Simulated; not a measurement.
**GaN: single-point calculation**

- system: GaN (Fm-3m, 2 atoms in the cell)
- method: DFT PBEsol, scalar-relativistic, plane waves, PAW, no spin polarisation

The structure derives from an entry of the Crystallography Open Database. It belongs to a series of runs on one base structure; here: volume 9.391 Å³/atom. Figures and captions count atoms from 1; the log counts them from 0 in places.

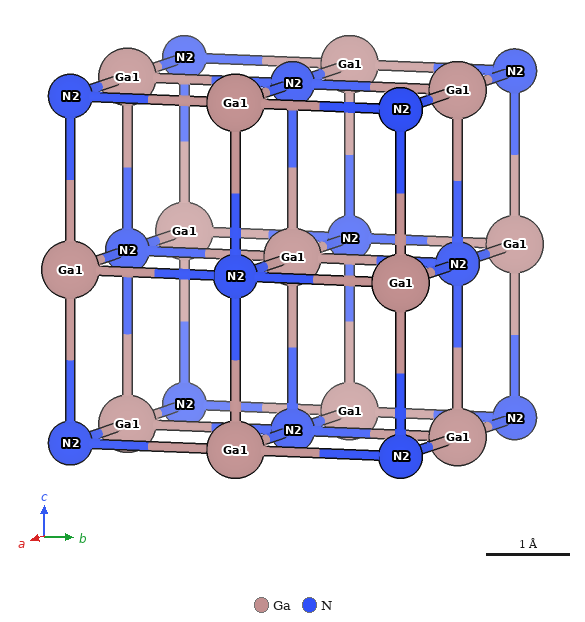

**Figure 1.** The structure as given in the input (ball-and-stick view of the cell 4 times as large as that of the calculation, set on its symmetry axes, seen slightly off an axis; atoms are numbered from 1 in the order of the input). Near neighbours in the crystal (not all of them lie inside the picture): Ga has 6 N at 2.11 Å; N has 6 Ga at 2.11 Å.

## Input file
```yaml
crystal:
  lattice:
    - [0.0, 2.1097530469, 2.1097530469]
    - [2.1097530469, 0.0, 2.1097530469]
    - [2.1097530469, 2.1097530469, 0.0]
  atoms:
    - { symbol: Ga, position: [0.5, 0.5, 0.5] }
    - { symbol: "N", position: [0.0, 0.0, 0.0] }
basis:
  ecutwfc: 420
  ecutrho_ratio: 4
kpoints:
  mp_grid: { grid: [14, 14, 14] }
hamiltonian:
  xc: pbesol
scf:
  occupations: { method: gaussian, width: 0.05 }
output:
  forces: true
  stress: true
  eigenvalues: true
```

Run on 8 threads of AMD EPYC (Zen 5), 64 GiB of memory available, shared host.

Run as:
```bash
dft run input.yaml --threads 8 --pin off --max-ram 15360MiB --backend cpu --events-out ev --progress --plain --runs-dir out
```

## The program's output
```
Engine: dft, x86_64-unknown-linux-gnu
Pseudopotentials: kind: paw
Pseudopotential: Ga, paw, valence charge 13, recommended cutoff 420 eV (normal), Ga.paw
Pseudopotential: N, paw, valence charge 5, recommended cutoff 420 eV (normal), N.paw
Functional definition: PBEsol
  exchange = pbesol_x
  correlation = pbesol_c
Crystal: 2 atoms, lattice volume = 18.781 Å³
Basis set: ecut = 420 eV, 339 PW (Γ), exchange–correlation on 40×40×40 points (8 copies of the dense FFT grid, shifted against one another)
Bands: 13, of which v1, the nominal top of the filled ones, is band 9 counted from 1 (8 counted from 0)
Symmetry: 48 space group operations
Space group: Fm-3m (ITA 225), of the structure as read, at distance tolerance 2.7e-5 Å
k-points: 104 of 2744
Non-local potential: Ga, projectors of the file, l = 0: 2, l = 1: 2, l = 2: 3, l = 3: 1
Non-local potential: N, projectors of the file, l = 0: 2, l = 1: 2, l = 2: 1
PAW form: soft (Blöchl's): semilocal exchange-correlation on the pseudo side does not see the compensation charge
PAW frozen core: Ga, regenerated for the run's functional, and the local potential with it (the file was generated under x = pbe(κ = 0.804, μ = 0.2195149727645171), c = pbe(β = 0.06672455060314922))
PAW frozen core: N, regenerated for the run's functional, and the local potential with it (the file was generated under x = pbe(κ = 0.804, μ = 0.2195149727645171), c = pbe(β = 0.06672455060314922))
PAW one-centre angular grid: Ga, 590 points (default); XC on 64 Gauss nodes
PAW one-centre angular grid: N, 110 points (default); XC on 64 Gauss nodes
Initial density: superposition of atomic densities (neutral atoms: chi_scale 0, normalization atom), corrected by the library's trained network
Initial wavefunctions: pseudopotential atomic-orbital guess
Functional: x = pbesol(κ = 0.804, μ = 0.12345679012345678), c = pbesol(β = 0.046)
SCF iter   1: F=—  HF=-4122.000721 eV  |F-HF|=—  |Δ(HF+E_count)|=         —  Δρ=1.35e-2  dr2=3.24e-2  ethr=1.77e-3  ⟨swp⟩=4.4  Hψ=7022  notcnv=0
preconditioner: auto → none  [insulator: Δε(μ)=0.391 eV  Ē_g=19.300 eV  σ=0.050 eV  W_gap=1.00  n_scr=8 (ndim 8)  ℏωp=36.4 eV  f_vac=0.000  D(μ)=0.00/eV (n_scr^D=0)  ε∞_Penn≈4.5]
SCF iter   2: F=—  HF=-4121.992185 eV  |F-HF|=—  |Δ(HF+E_count)|=   8.54e-3  Δρ=4.94e-3  dr2=4.98e-3  ethr=1.80e-4  ⟨swp⟩=2.0  Hψ=2580  notcnv=0
SCF iter   3: F=—  HF=-4121.990875 eV  |F-HF|=—  |Δ(HF+E_count)|=   1.31e-3  Δρ=1.12e-3  dr2=9.44e-5  ethr=2.77e-5  ⟨swp⟩=2.1  Hψ=2087  notcnv=0
SCF iter   4: F=—  HF=-4121.990788 eV  |F-HF|=—  |Δ(HF+E_count)|=   8.73e-5  Δρ=3.59e-4  dr2=8.81e-6  ethr=5.24e-7  ⟨swp⟩=2.2  Hψ=2145  notcnv=0
iter 5 did not close the SCF: its close was put off for the readings that it lacked (scf_convergence_deferred on its scf_iter line)
SCF iter   5: F=-4121.990785 eV  HF=-4121.990785 eV  |F-HF|=1.89e-8  |Δ(HF+E_count)|=   2.81e-6  Δρ=2.86e-5  dr2=8.90e-8  ethr=4.89e-8  ⟨swp⟩=2.0  Hψ=2222  notcnv=0
SCF iter   6: F=-4121.990785 eV  HF=-4121.990785 eV  |F-HF|=2.60e-10  |Δ(HF+E_count)|=   1.30e-8  Δρ=3.87e-6  dr2=1.01e-9  ethr=4.95e-10  ⟨swp⟩=2.8  Hψ=4782  notcnv=0
SCF 1 converged in 6 iterations: F = -4121.990785 eV  dr2 = 1.01e-9
  greatest PAW one-centre occupation: 0.997 electrons in one spin orbital (limit 2), on the Ga atom at site 0 (counted from 0), in its partial waves of l = 2
SCF converged after 6 iterations
Free energy (F): -4121.990785 eV
Harris-Foulkes:  -4121.990785 eV  (|F-HF|=2.60e-10)
Internal energy: -4121.990785 eV  (E = F + TS)
E sigma→0 (E₀):  -4121.990785 eV
Fermi energy:    13.422111 eV
--- Per-component energies (eV) ---
  E_band       = 46.772628
  E_kinetic    = 247.916839
  E_local      = -1662.804119  (includes V_loc(G=0)·N_el)
  E_nonlocal   = 478.189410
  E_hartree    = 780.415667
  E_xc         = -127.665643
  E_vxc        = -134.023030  (∫ρ·V_xc dr)
  E_paw        = -2079.499876  (= ΣΔE_a)
  E_vpaw       = -443.338329  (= ΣTr[D̂ρ^β])
  E_aug_tail   = -0.000125  (compensation charges beyond the density's cutoff)
  E_ewald      = -1759.434015
  E_core_change = 0.891077  (= ΣΔE_core)
  E_smearing   = -0.000000  (= −TS)
  E_closure    = -0.000000  (closes the sum)
  Σ components = -4121.990785   (vs F -4121.990785, Δ=0.00e0)
--- Forces (eV/Å), atoms counted from 1 ---
  atom   1  Ga     0.00000000    -0.00000000     0.00000000
  atom   2  N     -0.00000000     0.00000000     0.00000000
  max |Σ_I F_I| component: 9.47e-30 eV/Å
--- Stress (GPa, compression-positive) ---
        0.000007      -0.000000       0.000000
       -0.000000       0.000007      -0.000000
        0.000000      -0.000000       0.000007
  P = ⅓ Tr σ = 0.0000 GPa (0.000 kbar)
--- Band table (eV; the first three rows and the last of 104) ---
  k-point 0: bands = ["-4.2185", "-0.8892", "-0.8892", "-0.8892", "-0.7913", "-0.7913", "12.6153", "12.6153", "12.6153", "15.4187", "27.6635", "27.6635", "27.6635"]
  k-point 1: bands = ["-4.1176", "-0.8934", "-0.8832", "-0.8832", "-0.7990", "-0.7990", "11.9338", "12.6269", "12.6269", "15.9864", "26.0356", "27.3155", "27.3155"]
  k-point 2: bands = ["-3.8199", "-0.9051", "-0.8803", "-0.8803", "-0.8065", "-0.8065", "10.5865", "12.6613", "12.6613", "16.9637", "24.3061", "26.2282", "26.2282"]
  k-point 103: bands = ["-2.3175", "-0.9345", "-0.8570", "-0.8320", "-0.6017", "1.9697", "7.2789", "8.1584", "8.5024", "17.9415", "22.9376", "23.3117", "23.8157"]
```

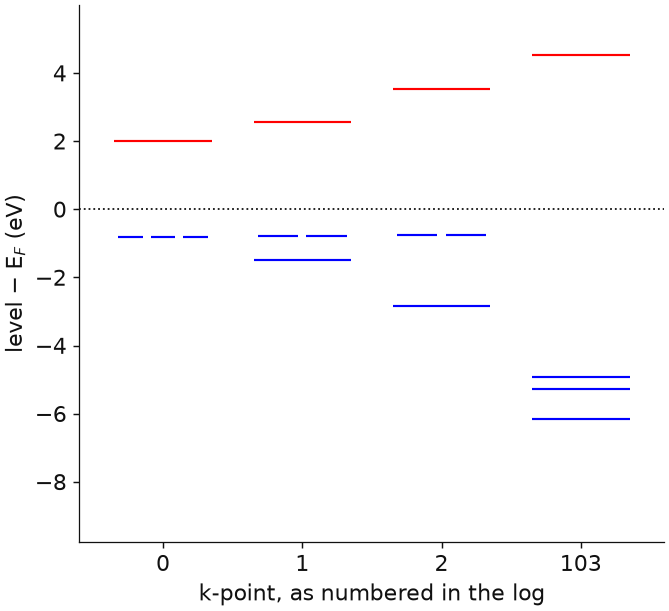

**Figure 2.** Kohn–Sham levels near the Fermi level (dotted) at the few k-points that the log prints; levels within 0.02 eV of each other stand side by side. Among these points the highest filled and lowest empty levels are 2.76 eV apart; the gap on the full mesh, 0.55 eV, has an edge at a point that isn't printed.

## Key numbers

- outcome: converged
- space group (tolerance 0.01 Å): Fm-3m (225)
- electrons treated: 18
- free energy: −4121.9908 eV
- Fermi energy: 13.422 eV
- gap on the k-point mesh: 0.55 eV
- pressure: 0.00 GPa
- largest force (length of the vector): under 0.001 eV/Å
- peak memory: 0.37 GiB

Cost: the PBEsol single point behind this (2 atoms in its input) needed 0.23 s (wall time) on 8 threads of AMD EPYC 9R45 (Zen 5). The machine was shared with other jobs. The program was a development build.
